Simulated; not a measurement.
# TaAgC: what a guessed cell relaxes into, part 3 of 3

Aim: relax a trial structure of TaAgC and see where it ends.

DFT PBE, scalar-relativistic, plane waves, PAW. The steps go on from the part before.

## 4. Full relaxation

The end of the coarse run is made exact in the group found at a tolerance of 0.06 Å and reduced to its primitive cell.

File input.yaml:

```yaml
crystal:
  lattice:
    - [3.7367964162, 0.0, 0.0]
    - [-1.8683982081, 3.2361606252, 0.0]
    - [0.0, 0.0, 3.356732201]
  atoms:
    - { symbol: Ta, position: [0.0, 0.0, 0.5] }
    - { symbol: Ag, position: [0.6666666667, 0.3333333333, 0.0] }
    - { symbol: C, position: [0.3333333333, 0.6666666667, 0.0] }
basis:
  ecutwfc: 420
kpoints:
  mp_grid: { grid: [12, 12, 14] }
hamiltonian:
  xc: pbe
scf:
  occupations: { method: gaussian, width: 0.1 }
output:
  forces: true
  stress: true
  eigenvalues: true
  write_density: true
  write_potential: true
  elf: true
  volumetric_format: npy
relax:
  adjacent_minimum: "off"
  f_tol: 0.01
  max_steps: 80
  cell: { stress_tol: 0.05 }
```

The run is started by

```
> dft run input.yaml --threads 1 --pin off --max-ram 2560MiB --backend cpu --events-out ev --progress --plain --runs-dir out
```

Standard output, cut to the lines that bear on the results:

```text
Warning: RAYON_NUM_THREADS=1 ignored (pool sized by the plan → 1); use --threads N
[...]
Pseudopotentials: kind: paw
Pseudopotential: Ta, paw, valence charge 13, recommended cutoff 420 eV (normal), Ta.paw
Pseudopotential: Ag, paw, valence charge 19, recommended cutoff 420 eV (normal), Ag.paw
Pseudopotential: C, paw, valence charge 4, recommended cutoff 420 eV (normal), C.paw
Functional definition: PBE
[...]
Crystal: 3 atoms, lattice volume = 40.593 Å³
[...]
  F+E_penalty+E_count = -17769.82143315 eV   max|allowed force component| = 2.282e-16 eV/Å   (the final SCF, on the basis selected at the relaxed cell)
  cell:  # Å, volume = 40.5665 Å³
    - [3.737105117668017, -2.792093296960032e-34, 0.0]
    - [-1.8685525588340084, 3.236427968513336, 0.0]
    - [0.0, 0.0, 3.3540225083145505]
  atoms:
    - { symbol: Ta, position: [-3.5791389235728154e-35, -5.147557589468029e-85, 0.5] }
    - { symbol: Ag, position: [0.6666666666666665, 0.33333333333333326, 0.0] }
    - { symbol: C, position: [0.33333333333333326, 0.6666666666666665, 0.0] }
```

Run time: 38 s. Hardware: 1 thread of Intel Xeon 6975P-C (Granite Rapids), shared host; peak memory 0.48 GiB.

Relaxation path:

```
step  E - E(step 1) (eV/cell)  largest force component (eV/Å)  pressure (GPa)  volume (Å³)
   1                   0.0000                          0.0000           -0.12        40.59
   2                  -0.0001                          0.0000            0.20        40.53
   3                  -0.0001                          0.0000            0.00        40.57
   4                   0.0000                          0.0000            0.00        40.57
```

Step 1 is the start. Step 4 repeats the geometry before it on a plane-wave basis chosen anew for that cell, so its energy need not be comparable with the rows above. Step 2 was tried and not accepted.

|  | before | after | change |
| --- | --- | --- | --- |
| a (Å) | 3.737 | 3.737 | 0.0 % |
| b (Å) | 3.737 | 3.737 | 0.0 % |
| c (Å) | 3.357 | 3.354 | -0.1 % |
| volume (Å³/atom) | 13.53 | 13.52 | -0.1 % |
| shortest distance (Å) | 2.157 | 2.158 | 0.0 % |
| space group (0.01 Å) | P-6m2 | P-6m2 | same |

The run keeps the 12 symmetry operations of the start, so it could not have lowered the symmetry.

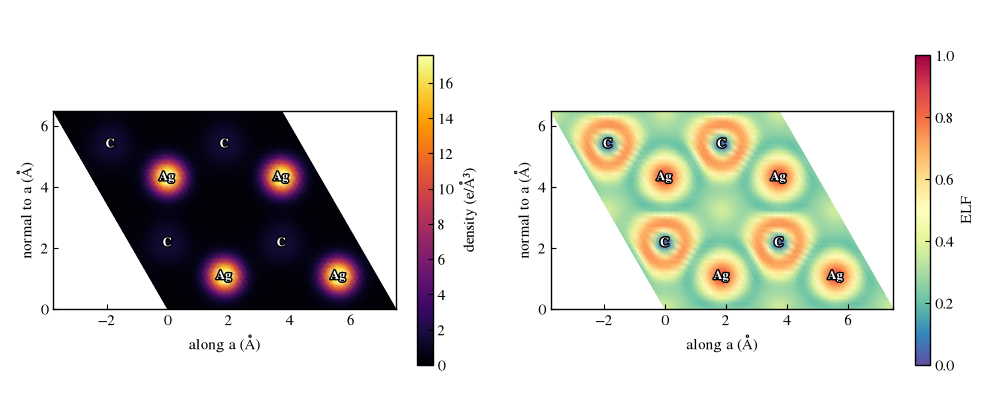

Density (left) and ELF (right) in a lattice plane of the grid's cell (edges 3.74 and 3.74 Å, at 0.000 of the third edge), which holds Ag and C. Only atoms in the plane are labelled; the density scale stops at 17.56 e/Å³. Both are smooth fields of the valence electrons: close to the nuclei they are not physical.

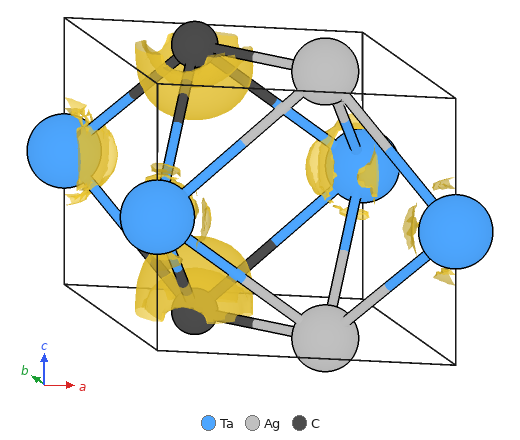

Surface of ELF = 0.73, drawn in one cell.

The highest ELF values outside the cores: 0.79 beside C, off the lines to its neighbours, 0.7 Å from C.

## 5. What came out

This closing draws on all 3 parts. Changes of volume or cell count from the first structure of part 1.

| quantity | value |
| --- | --- |
| symmetry at the end (tolerance 0.05 Å) | space group P-6m2 (No. 187) |
| conventional cell | a = 3.737 Å, b = 3.737 Å, c = 3.354 Å, α = 90.00°, β = 90.00°, γ = 120.00° |
| volume | 13.52 Å³/atom |
| energy over the elements | +1.31 eV/atom |
| gap on the mesh | none (metal) |

What this shows: The space group P-6m2 (No. 187) is kept, and the volume per atom shrinks by 11.2 % from the first guess. The formation energy is positive, so the separate elements lie lower. No finished test with a distortion of lower symmetry is shown, so the end may be a saddle point. The runs treat Ta without spin-orbit coupling.
